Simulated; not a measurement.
# RbAlF4: a trial structure relaxed, part 2 of 3

Aim: relax RbAlF4 from this start, structure reported for this formula (P4/mbm, No. 127), and see where it ends.

DFT r2SCAN, scalar-relativistic, plane waves, PAW.

### 3 A loose first relaxation

Input file input.yaml:

```yaml
crystal:
  lattice:
    - [5.125, 0.0, 0.0]
    - [0.0, 5.125, 0.0]
    - [0.0, 0.0, 6.283]
  atoms:
    - { symbol: Rb, position: [0.0, 0.5, 0.5] }
    - { symbol: Rb, position: [0.5, 0.0, 0.5] }
    - { symbol: Al, position: [0.0, 0.0, 0.0] }
    - { symbol: Al, position: [0.5, 0.5, 0.0] }
    - { symbol: F, position: [0.237, 0.737, 0.0] }
    - { symbol: F, position: [0.263, 0.237, 0.0] }
    - { symbol: F, position: [0.763, 0.263, 0.0] }
    - { symbol: F, position: [0.737, 0.763, 0.0] }
    - { symbol: F, position: [0.0, 0.0, 0.273] }
    - { symbol: F, position: [0.5, 0.5, 0.727] }
    - { symbol: F, position: [0.0, 0.0, 0.727] }
    - { symbol: F, position: [0.5, 0.5, 0.273] }
basis:
  ecutwfc: 500
kpoints:
  mp_grid: { grid: [4, 4, 4] }
hamiltonian:
  xc: r2scan
scf:
  occupations: { method: gaussian, width: 0.1 }
  lower_state_search: "off"
output:
  forces: true
  stress: true
  eigenvalues: true
relax:
  adjacent_minimum: "off"
  f_tol: 0.04
  max_steps: 70
  cell: { stress_tol: 0.4 }
```

The run is started by

```bash
$ dft run input.yaml --threads 1 --pin off --max-ram 2560MiB --backend cpu --events-out ev --progress --plain --runs-dir out
```

The log of the run:

```text
Warning: RAYON_NUM_THREADS=1 ignored (pool sized by the plan → 1); use --threads N
Engine: dft, aarch64-unknown-linux-gnu
Pseudopotentials: kind: paw
Pseudopotential: Rb, paw, valence charge 9, recommended cutoff 500 eV (meta_gga), Rb.paw
Pseudopotential: Al, paw, valence charge 3, recommended cutoff 500 eV (meta_gga), Al.paw
Pseudopotential: F, paw, valence charge 7, recommended cutoff 500 eV (meta_gga), F.paw
Functional definition: r2SCAN
  parameter k0 = 0.174
  parameter k1 = 0.065
  parameter a1 = 4.9479
  exchange = r2scan_x(k0 = k0, k1 = k1, a1 = a1)
  correlation = r2scan_c
Crystal: 12 atoms, lattice volume = 165.027 Å³
Basis set: ecut = 500 eV, 4179 PW (Γ), exchange–correlation on 160×160×192 points (64 copies of the dense FFT grid, shifted against one another)
Bands: 52, of which v1, the nominal top of the filled ones, is band 40 counted from 1 (39 counted from 0)
Symmetry: 16 space group operations
Space group: P4/mbm (ITA 127), of the structure as read, at distance tolerance 5.5e-5 Å
k-points: 18 of 64
Non-local potential: Rb, projectors of the file, l = 0: 3, l = 1: 2, l = 2: 2
Non-local potential: Al, projectors of the file, l = 0: 2, l = 1: 2, l = 2: 1
Non-local potential: F, projectors of the file, l = 0: 2, l = 1: 2, l = 2: 1
PAW form: soft (Blöchl's): semilocal exchange-correlation on the pseudo side does not see the compensation charge
PAW frozen core: Rb, regenerated for the run's functional (the file was generated under x = pbe(κ = 0.804, μ = 0.2195149727645171), c = pbe(β = 0.06672455060314922))
PAW frozen core: Al, regenerated for the run's functional (the file was generated under x = pbe(κ = 0.804, μ = 0.2195149727645171), c = pbe(β = 0.06672455060314922))
PAW frozen core: F, regenerated for the run's functional (the file was generated under x = pbe(κ = 0.804, μ = 0.2195149727645171), c = pbe(β = 0.06672455060314922))
PAW one-centre angular grid: Rb, 302 points (default); XC on 160 Gauss nodes
PAW one-centre angular grid: Al, 302 points (default); XC on 160 Gauss nodes
PAW one-centre angular grid: F, 302 points (default); XC on 160 Gauss nodes
Initial density: superposition of atomic densities (neutral atoms: chi_scale 0, normalization atom), corrected by the library's trained network
Initial wavefunctions: pseudopotential atomic-orbital guess
Functional: x = r2scan, c = r2scan; τ floored in thin density (d = 2e-4 eV/Å³)
SCF iter   1: F=-14135.298731 eV  HF=-14135.036278 eV  |F-HF|=2.62e-1  |Δ(HF+E_count)|=         —  Δρ=7.46e-3  dr2=7.74e-2  dr2_τ=3.90e-1  ethr=1.77e-3  ⟨swp⟩=8.8  Hψ=4701  notcnv=0  defer=3
preconditioner: auto → Resta (q_TF=auto, 2.418 Å⁻¹)  ε∞=2.7  [insulator: Δε(μ)=8.355 eV  Ē_g=20.019 eV  σ=0.100 eV  W_gap=1.00  n_scr=36 (ndim 8)  ℏωp=25.9 eV  f_vac=0.066  D(μ)=0.00/eV (n_scr^D=0)  ε∞_Penn≈2.7]
SCF iter   2: F=-14135.329491 eV  HF=-14135.332771 eV  |F-HF|=3.28e-3  |Δ(HF+E_count)|=   2.96e-1  Δρ=3.73e-3  dr2=1.18e-2  dr2_τ=2.10e-3  ethr=9.67e-5  ⟨swp⟩=2.0  Hψ=1970  notcnv=0  defer=82
SCF iter   3: F=-14135.330752 eV  HF=-14135.331242 eV  |F-HF|=4.90e-4  |Δ(HF+E_count)|=   1.53e-3  Δρ=1.19e-3  dr2=1.37e-3  dr2_τ=2.37e-4  ethr=1.47e-5  ⟨swp⟩=2.0  Hψ=1240  notcnv=0  defer=82
SCF iter   4: F=-14135.330935 eV  HF=-14135.330938 eV  |F-HF|=2.30e-6  |Δ(HF+E_count)|=   3.04e-4  Δρ=2.00e-4  dr2=3.31e-5  dr2_τ=5.83e-6  ethr=1.71e-6  ⟨swp⟩=2.4  Hψ=1465  notcnv=0  defer=82
SCF iter   5: F=-14135.330813 eV  HF=-14135.330819 eV  |F-HF|=6.02e-6  |Δ(HF+E_count)|=   1.18e-4  Δρ=9.25e-5  dr2=7.83e-6  dr2_τ=8.50e-7  ethr=4.14e-8  ⟨swp⟩=2.0  Hψ=1574  notcnv=0  defer=82
SCF iter   6: F=-14135.330817 eV  HF=-14135.330817 eV  |F-HF|=1.31e-9  |Δ(HF+E_count)|=   1.96e-6  Δρ=1.52e-5  dr2=3.01e-7  dr2_τ=3.19e-8  ethr=9.79e-9  ⟨swp⟩=2.0  Hψ=1507  notcnv=0  defer=82
SCF iter   7: F=-14135.330817 eV  HF=-14135.330817 eV  |F-HF|=2.28e-8  |Δ(HF+E_count)|=   1.12e-7  Δρ=7.29e-6  dr2=7.05e-8  dr2_τ=4.95e-9  ethr=1.25e-10  ⟨swp⟩=11.3  Hψ=4590  notcnv=0
SCF 1 converged in 7 iterations: F = -14135.330817 eV  dr2 = 7.05e-8
relax step   1: F+E_penalty+E_count = -14135.33081741 eV  Δ(F+E_penalty+E_count) = +0.000e0 eV  max|allowed force component| = 1.147e0 eV/Å  Δτ_max = 0.0000 Å  P = +3.620 GPa  Ω = 165.027 Å³  (7 SCF iters, dr2 threshold 1.00e-7 eV, accepted)
Crystal: 12 atoms, lattice volume = 161.812 Å³
Basis set: ecut = 500 eV, 4155 PW (Γ), exchange–correlation on 160×160×192 points (64 copies of the dense FFT grid, shifted against one another)
Initial density: handed on by an earlier stage of this run
Initial wavefunctions: those handed on with the density
iter 1 solved again at ethr=2.70e-5 eV; its pass at ethr=3.10e-3 eV (dr2=2.16e-2 eV) is discarded
SCF iter   1: F=-14135.383668 eV  HF=-14135.728880 eV  |F-HF|=3.45e-1  |Δ(HF+E_count)|=         —  Δρ=6.49e-3  dr2=2.14e-2  dr2_τ=1.09e0  ethr=2.70e-5  ⟨swp⟩=1.6  Hψ=4834  notcnv=0
preconditioner: auto → Resta (q_TF=auto, 2.426 Å⁻¹)  ε∞=2.7  [insulator: Δε(μ)=8.241 eV  Ē_g=19.968 eV  σ=0.100 eV  W_gap=1.00  n_scr=36 (ndim 8)  ℏωp=26.1 eV  f_vac=0.057  D(μ)=0.00/eV (n_scr^D=0)  ε∞_Penn≈2.7]
SCF iter   2: F=-14135.400784 eV  HF=-14135.401168 eV  |F-HF|=3.84e-4  |Δ(HF+E_count)|=   3.28e-1  Δρ=3.32e-3  dr2=4.70e-3  dr2_τ=1.55e-3  ethr=2.67e-5  ⟨swp⟩=3.0  Hψ=1999  notcnv=0
SCF iter   3: F=-14135.401388 eV  HF=-14135.401966 eV  |F-HF|=5.78e-4  |Δ(HF+E_count)|=   7.98e-4  Δρ=1.24e-3  dr2=1.29e-3  dr2_τ=2.07e-4  ethr=5.88e-6  ⟨swp⟩=2.0  Hψ=1431  notcnv=0
SCF iter   4: F=-14135.401814 eV  HF=-14135.401851 eV  |F-HF|=3.73e-5  |Δ(HF+E_count)|=   1.15e-4  Δρ=2.77e-4  dr2=1.31e-4  dr2_τ=1.46e-5  ethr=1.61e-6  ⟨swp⟩=2.2  Hψ=1421  notcnv=0
SCF iter   5: F=-14135.401724 eV  HF=-14135.401723 eV  |F-HF|=9.38e-7  |Δ(HF+E_count)|=   1.28e-4  Δρ=9.33e-5  dr2=8.73e-6  dr2_τ=1.01e-6  ethr=1.63e-7  ⟨swp⟩=2.0  Hψ=1430  notcnv=0
SCF iter   6: F=-14135.401726 eV  HF=-14135.401726 eV  |F-HF|=2.33e-7  |Δ(HF+E_count)|=   2.77e-6  Δρ=3.04e-5  dr2=8.33e-7  dr2_τ=1.02e-7  ethr=1.50e-9  ⟨swp⟩=5.9  Hψ=5032  notcnv=0
SCF 2 converged in 6 iterations: F = -14135.401726 eV  dr2 = 8.33e-7
relax step   2: F+E_penalty+E_count = -14135.40172593 eV  Δ(F+E_penalty+E_count) = -7.091e-2 eV  max|allowed force component| = 4.476e-1 eV/Å  Δτ_max = 0.0649 Å  P = +2.991 GPa  Ω = 161.812 Å³  energy of the carried Pulay correction = +2.301e-3 eV  (6 SCF iters, dr2 threshold 1.20e-6 eV, accepted)
Crystal: 12 atoms, lattice volume = 165.752 Å³
Basis set: ecut = 500 eV, 4195 PW (Γ), exchange–correlation on 160×160×192 points (64 copies of the dense FFT grid, shifted against one another)
iter 1 solved again at ethr=7.16e-6 eV; its pass at ethr=3.10e-3 eV (dr2=5.72e-3 eV) is discarded
SCF iter   1: F=-14135.447769 eV  HF=-14135.372457 eV  |F-HF|=7.53e-2  |Δ(HF+E_count)|=         —  Δρ=2.15e-3  dr2=5.69e-3  dr2_τ=7.53e-2  ethr=7.16e-6  ⟨swp⟩=2.1  Hψ=4845  notcnv=0
preconditioner: auto → Resta (q_TF=auto, 2.416 Å⁻¹)  ε∞=2.7  [insulator: Δε(μ)=8.072 eV  Ē_g=19.811 eV  σ=0.100 eV  W_gap=1.00  n_scr=36 (ndim 8)  ℏωp=25.8 eV  f_vac=0.072  D(μ)=0.00/eV (n_scr^D=0)  ε∞_Penn≈2.7]
SCF iter   2: F=-14135.451355 eV  HF=-14135.452049 eV  |F-HF|=6.94e-4  |Δ(HF+E_count)|=   7.96e-2  Δρ=1.05e-3  dr2=1.50e-3  dr2_τ=1.06e-4  ethr=7.11e-6  ⟨swp⟩=2.0  Hψ=1944  notcnv=0
SCF iter   3: F=-14135.451526 eV  HF=-14135.451715 eV  |F-HF|=1.89e-4  |Δ(HF+E_count)|=   3.34e-4  Δρ=4.38e-4  dr2=3.40e-4  dr2_τ=2.74e-5  ethr=1.87e-6  ⟨swp⟩=2.4  Hψ=1619  notcnv=0
SCF iter   4: F=-14135.451519 eV  HF=-14135.451516 eV  |F-HF|=3.23e-6  |Δ(HF+E_count)|=   2.00e-4  Δρ=1.24e-4  dr2=2.77e-5  dr2_τ=1.91e-6  ethr=4.25e-7  ⟨swp⟩=2.0  Hψ=1434  notcnv=0
SCF iter   5: F=-14135.451523 eV  HF=-14135.451523 eV  |F-HF|=5.84e-7  |Δ(HF+E_count)|=   7.28e-6  Δρ=4.36e-5  dr2=2.41e-6  dr2_τ=2.43e-7  ethr=3.46e-8  ⟨swp⟩=2.5  Hψ=1697  notcnv=0
SCF iter   6: F=-14135.451524 eV  HF=-14135.451524 eV  |F-HF|=2.05e-8  |Δ(HF+E_count)|=   9.86e-7  Δρ=1.37e-5  dr2=1.61e-7  dr2_τ=1.70e-8  ethr=1.50e-9  ⟨swp⟩=7.7  Hψ=4224  notcnv=0
SCF 3 converged in 6 iterations: F = -14135.451524 eV  dr2 = 1.61e-7
relax step   3: F+E_penalty+E_count = -14135.45152381 eV  Δ(F+E_penalty+E_count) = -4.980e-2 eV  max|allowed force component| = 2.204e-1 eV/Å  Δτ_max = 0.0116 Å  P = +0.951 GPa  Ω = 165.752 Å³  energy of the carried Pulay correction = -5.086e-4 eV  (6 SCF iters, dr2 threshold 1.20e-6 eV, accepted)
[... 11 lines left out ...]
relax step   4: F+E_penalty+E_count = -14135.47055140 eV  Δ(F+E_penalty+E_count) = -1.903e-2 eV  max|allowed force component| = 3.637e-2 eV/Å  Δτ_max = 0.0624 Å  P = +0.275 GPa  Ω = 166.125 Å³  energy of the carried Pulay correction = -7.690e-4 eV  (6 SCF iters, dr2 threshold 1.20e-6 eV, accepted)
[... 11 lines left out ...]
relax step   5: F+E_penalty+E_count = -14135.48674853 eV  Δ(F+E_penalty+E_count) = -1.620e-2 eV  max|allowed force component| = 3.503e-2 eV/Å  Δτ_max = 0.0758 Å  P = +0.247 GPa  Ω = 165.266 Å³  energy of the carried Pulay correction = -1.682e-4 eV  (7 SCF iters, dr2 threshold 7.70e-7 eV, accepted)
[... 15 lines left out ...]
relax step   6: F+E_penalty+E_count = -14135.45890655 eV  Δ(F+E_penalty+E_count) = +2.784e-2 eV  max|allowed force component| = 1.548e-1 eV/Å  Δτ_max = 0.1948 Å  P = -0.873 GPa  Ω = 163.289 Å³  energy of the carried Pulay correction = +1.234e-3 eV  (10 SCF iters, rejected (line search))
[... 13 lines left out ...]
relax step   7: F+E_penalty+E_count = -14135.49307261 eV  Δ(F+E_penalty+E_count) = -6.324e-3 eV  max|allowed force component| = 2.249e-2 eV/Å  Δτ_max = 0.0371 Å  P = +0.042 GPa  Ω = 165.017 Å³  energy of the carried Pulay correction = +6.748e-6 eV  (9 SCF iters, accepted)
[... 12 lines left out ...]
relax step   8: F+E_penalty+E_count = -14135.49152614 eV  Δ(F+E_penalty+E_count) = +1.546e-3 eV  max|allowed force component| = 3.965e-2 eV/Å  Δτ_max = 0.0974 Å  P = +0.195 GPa  Ω = 162.915 Å³  energy of the carried Pulay correction = +1.503e-3 eV  (8 SCF iters, rejected (line search))
[... 12 lines left out ...]
relax step   9: F+E_penalty+E_count = -14135.49616122 eV  Δ(F+E_penalty+E_count) = -3.089e-3 eV  max|allowed force component| = 5.929e-3 eV/Å  Δτ_max = 0.0333 Å  P = -0.052 GPa  Ω = 164.617 Å³  energy of the carried Pulay correction = +2.889e-4 eV  (8 SCF iters, accepted)
Initial wavefunctions: pseudopotential atomic-orbital guess (no wavefunctions were taken with the density)
iter 1 solved again at ethr=1.06e-7 eV; its pass at ethr=3.10e-3 eV (dr2=8.50e-5 eV) is discarded
SCF iter   1: F=-14135.495970 eV  HF=-14135.495970 eV  |F-HF|=1.06e-7  |Δ(HF+E_count)|=         —  Δρ=1.51e-5  dr2=4.01e-8  dr2_τ=1.66e-7  ethr=1.06e-7  ⟨swp⟩=3.1  Hψ=7430  notcnv=0
preconditioner: auto → Resta (q_TF=auto, 2.419 Å⁻¹)  ε∞=2.7  [insulator: Δε(μ)=8.179 eV  Ē_g=19.879 eV  σ=0.100 eV  W_gap=1.00  n_scr=36 (ndim 8)  ℏωp=25.9 eV  f_vac=0.057  D(μ)=0.00/eV (n_scr^D=0)  ε∞_Penn≈2.7]
SCF iter   2: F=-14135.495836 eV  HF=-14135.495836 eV  |F-HF|=2.55e-8  |Δ(HF+E_count)|=   1.33e-4  Δρ=7.32e-6  dr2=1.04e-8  dr2_τ=1.84e-8  ethr=5.01e-11  ⟨swp⟩=3.0  Hψ=1904  notcnv=0
SCF iter   3: F=-14135.495836 eV  HF=-14135.495836 eV  |F-HF|=5.37e-10  |Δ(HF+E_count)|=   2.63e-8  Δρ=2.14e-6  dr2=1.69e-9  dr2_τ=1.30e-9  ethr=9.60e-12  ⟨swp⟩=7.3  Hψ=3840  notcnv=0
SCF 10 converged in 3 iterations: F = -14135.495836 eV  dr2 = 1.69e-9
relax step  10: F+E_penalty+E_count = -14135.49583649 eV  Δ(F+E_penalty+E_count) = +3.247e-4 eV  max|allowed force component| = 5.925e-3 eV/Å  Δτ_max = 0.0000 Å  P = -0.053 GPa  Ω = 164.617 Å³  stress off target by 6.98e-2 GPa  SCF on the basis re-selected at this cell (its energy is not comparable with the rows above)  (3 SCF iters)
basis re-selected at this cell: Δ(F+E_penalty+E_count) = +3.247e-4 eV, ΔP = -0.001 GPa vs the last step (what re-selecting the basis moved, of the pressure what is left beyond the Pulay correction that the steps carried, after the strain that the cell walked since its last selection, with what the two solves' SCF thresholds leave and, on support functions, any second-order correction that the steps lacked; it is no measure of the basis error at this ecutwfc). This SCF's stress stands 6.98e-2 GPa from its target on what of the cell is left free (relax.cell.stress_tol is 4.00e-1 GPa) and its largest allowed force component is 5.93e-3 eV/Å (relax.f_tol is 4.00e-2 eV/Å): within both
SCF converged after 3 iterations
Free energy (F): -14135.495836 eV
Harris-Foulkes:  -14135.495836 eV  (|F-HF|=5.37e-10)
Internal energy: -14135.495836 eV  (E = F + TS)
E sigma→0 (E₀):  -14135.495836 eV
Fermi energy:    5.631117 eV
--- Per-component energies (eV) ---
  E_band       = -485.509962
  E_kinetic    = 2119.534147
  E_local      = -5997.370877  (includes V_loc(G=0)·N_el)
  E_nonlocal   = 943.404290
  E_hartree    = 2153.197376
  E_xc         = -964.797857
  E_vxc        = -1305.690806  (∫ρ·V_xc dr)
  E_paw        = -7842.573903  (= ΣΔE_a)
  E_vpaw       = -640.263869  (= ΣTr[D̂ρ^β])
  E_aug_tail   = 0.008221  (compensation charges beyond the density's cutoff)
  E_vtau       = 88.476767  (kinetic-family band-sum trace: ∫τ·v_τ [+ j·A + Jᵃ·Aᵃ] dr)
  E_ewald      = -4546.232030
  E_core_change = -0.665203  (= ΣΔE_core)
  E_smearing   = -0.000000  (= −TS)
  E_closure    = 0.000000  (closes the sum)
  Σ components = -14135.495836   (vs F -14135.495836, Δ=0.00e0)
--- Forces (eV/Å), atoms counted from 1 ---
  atom   1  Rb    -0.00000000    -0.00000000     0.00000000
  atom   2  Rb    -0.00000000    -0.00000000    -0.00000000
  atom   3  Al    -0.00000000     0.00000000     0.00000000
  atom   4  Al     0.00000000     0.00000000    -0.00000000
  atom   5  F     -0.00592504    -0.00592504    -0.00000000
  atom   6  F      0.00592504    -0.00592504    -0.00000000
  atom   7  F      0.00592504     0.00592504     0.00000000
  atom   8  F     -0.00592504     0.00592504     0.00000000
  atom   9  F     -0.00000000     0.00000000    -0.00579319
  atom  10  F      0.00000000     0.00000000     0.00579319
  atom  11  F      0.00000000     0.00000000     0.00579319
  atom  12  F      0.00000000     0.00000000    -0.00579319
  max |Σ_I F_I| component: 2.59e-18 eV/Å
--- Stress (GPa, compression-positive) ---
       -0.044426       0.000000       0.000000
        0.000000      -0.044426       0.000000
        0.000000       0.000000      -0.069774
  P = ⅓ Tr σ = -0.0529 GPa (-0.529 kbar)
--- Band table (eV; the first three rows and the last of 18) ---
  k-point 0: bands = ["-21.7609", "-21.5033", "-21.1780", "-20.4912", "-20.4912", "-20.1472", "-19.4784", "-19.3501", "-19.2909", "-19.2346", "-5.6607", "-5.6607", "-5.1994", "-5.0222", "-4.8613", "-4.8613", "-4.5825", "-2.9642", "-2.9642", "-1.8875", "-1.5025", "-1.2124", "-1.1280", "-1.1280", "-1.1129", "-0.3387", "-0.0740", "0.1732", "0.3785", "0.3785", "0.6906", "0.6906", "0.7849", "0.7849", "0.8737", "0.9024", "1.1180", "1.1180", "1.4223", "1.4223", "9.7204", "11.3793", "12.4661", "13.1910", "13.5854", "14.1622", "14.1622", "14.5351", "14.8445", "15.8609", "15.8609", "16.1552"]
  k-point 1: bands = ["-21.7459", "-21.5031", "-21.1989", "-20.4912", "-20.4912", "-20.1474", "-19.4518", "-19.3552", "-19.3188", "-19.2234", "-5.6692", "-5.6692", "-5.1912", "-5.0298", "-4.8569", "-4.8569", "-4.5425", "-2.9788", "-2.9788", "-1.8652", "-1.7241", "-1.1130", "-1.0381", "-1.0381", "-0.8330", "-0.6991", "0.1647", "0.2537", "0.3490", "0.3490", "0.6357", "0.6580", "0.6580", "0.7330", "0.7330", "0.9059", "1.0906", "1.0906", "1.4897", "1.4897", "10.1778", "11.4089", "12.3347", "13.1537", "13.3752", "13.4916", "13.9768", "13.9768", "15.6843", "16.2435", "16.2435", "16.3343"]
  k-point 2: bands = ["-21.7297", "-21.5029", "-21.2209", "-20.4912", "-20.4912", "-20.1477", "-19.3941", "-19.3779", "-19.3595", "-19.2131", "-5.6776", "-5.6776", "-5.1828", "-5.0373", "-4.8523", "-4.8523", "-4.5010", "-2.9932", "-2.9932", "-1.8427", "-1.8418", "-1.1129", "-0.9350", "-0.9350", "-0.9041", "-0.4404", "0.1560", "0.2797", "0.2896", "0.2896", "0.4245", "0.5701", "0.5701", "0.7741", "0.7741", "0.9122", "1.0581", "1.0581", "1.5410", "1.5410", "11.2817", "11.3414", "11.4343", "13.1169", "13.1561", "13.2070", "13.8326", "13.8326", "16.0105", "16.3198", "16.3198", "16.4832"]
  k-point 17: bands = ["-21.5852", "-21.5852", "-20.6946", "-20.6946", "-20.5511", "-20.5511", "-19.4307", "-19.4307", "-19.2486", "-19.2486", "-5.6501", "-5.6501", "-5.2252", "-5.2252", "-4.6932", "-4.6932", "-3.2277", "-3.2277", "-2.5737", "-2.5737", "-1.2608", "-1.2608", "-1.2151", "-1.2151", "-0.6685", "-0.6685", "-0.0397", "-0.0397", "0.2383", "0.2383", "0.4674", "0.4674", "0.5883", "0.5883", "0.8335", "0.8335", "1.1185", "1.1185", "1.3016", "1.3016", "12.2026", "12.2026", "12.2153", "12.2153", "13.5144", "13.5144", "14.4829", "14.4829", "15.3920", "15.3920", "15.6023", "15.6023"]
--- Relaxed structure (9 steps of the walk, 7 accepted, 1 SCFs on fresh bases) ---
  F+E_penalty+E_count = -14135.49583649 eV   max|allowed force component| = 5.925e-3 eV/Å   (the final SCF, on the basis selected at the relaxed cell)
  cell:  # Å, volume = 164.6173 Å³
    - [5.1164685884754, -2.6992349051558634e-34, 0.0]
    - [-2.6992349051558634e-34, 5.1164685884754, 0.0]
    - [0.0, 0.0, 6.2883234858573065]
  atoms:
    - { symbol: Rb, position: [4.936205012942133e-20, 0.49999999999999994, 0.5] }
    - { symbol: Rb, position: [0.49999999999999994, 2.256550863059262e-19, 0.5] }
    - { symbol: Al, position: [4.9362050129421314e-20, 2.2565508630592615e-19, 4.314030608330035e-20] }
    - { symbol: Al, position: [0.49999999999999994, 0.49999999999999994, 4.314030608330035e-20] }
    - { symbol: F, position: [0.20686637211915415, 0.706866372119154, 4.314030608330035e-20] }
    - { symbol: F, position: [0.2931336278808458, 0.20686637211915415, 4.314030608330035e-20] }
    - { symbol: F, position: [0.7931336278808458, 0.2931336278808458, 4.314030608330035e-20] }
    - { symbol: F, position: [0.706866372119154, 0.7931336278808458, 4.314030608330035e-20] }
    - { symbol: F, position: [4.936205012942135e-20, 2.2565508630592615e-19, 0.28039354445958253] }
    - { symbol: F, position: [0.49999999999999994, 0.49999999999999994, 0.7196064555404176] }
    - { symbol: F, position: [4.936205012942135e-20, 2.2565508630592615e-19, 0.7196064555404176] }
    - { symbol: F, position: [0.49999999999999994, 0.49999999999999994, 0.28039354445958253] }
```

It took 3.5 min on 1 thread of Arm Neoverse V2, shared host; peak memory 0.84 GiB.

Step by step:

```
step  E - E(step 1) (eV/cell)  largest force component (eV/Å)  pressure (GPa)  volume (Å³)
   1                   0.0000                          1.1469            3.62       165.03
   2                  -0.0709                          0.4476            2.99       161.81
   3                  -0.1207                          0.2204            0.95       165.75
   4                  -0.1397                          0.0364            0.27       166.13
   5                  -0.1559                          0.0350            0.25       165.27
   6                  -0.1281                          0.1548           -0.87       163.29
   7                  -0.1623                          0.0225            0.04       165.02
   8                  -0.1607                          0.0396            0.19       162.91
   9                  -0.1653                          0.0059           -0.05       164.62
  10                  -0.1650                          0.0059           -0.05       164.62
```

Step 1 is the start. Step 10 repeats the geometry before it on a plane-wave basis chosen anew for that cell, so its energy need not be comparable with the rows above. Steps 6, 8 were tried and not accepted.

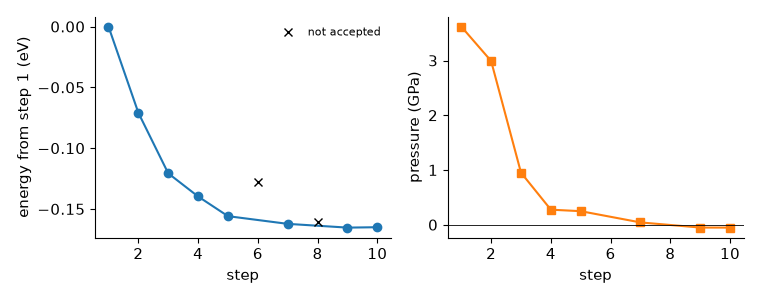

Energy and pressure along the relaxation.

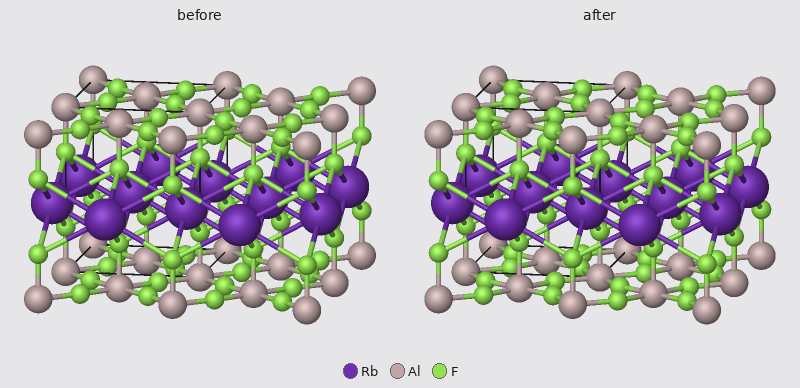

The structure before (left) and after (right) the relaxation, drawn at the same scale.

|  | before | after | change |
| --- | --- | --- | --- |
| a (Å) | 5.125 | 5.116 | -0.2 % |
| b (Å) | 5.125 | 5.116 | -0.2 % |
| c (Å) | 6.283 | 6.288 | +0.1 % |
| volume (Å³/atom) | 13.75 | 13.72 | -0.2 % |
| shortest distance (Å) | 1.715 | 1.763 | +2.8 % |
| space group (0.01 Å) | P4/mbm | P4/mbm | same |

Forces and stress were held to the start's 16 operations: a distortion of lower symmetry was not tested.

(Continued in part 3 of 3.)
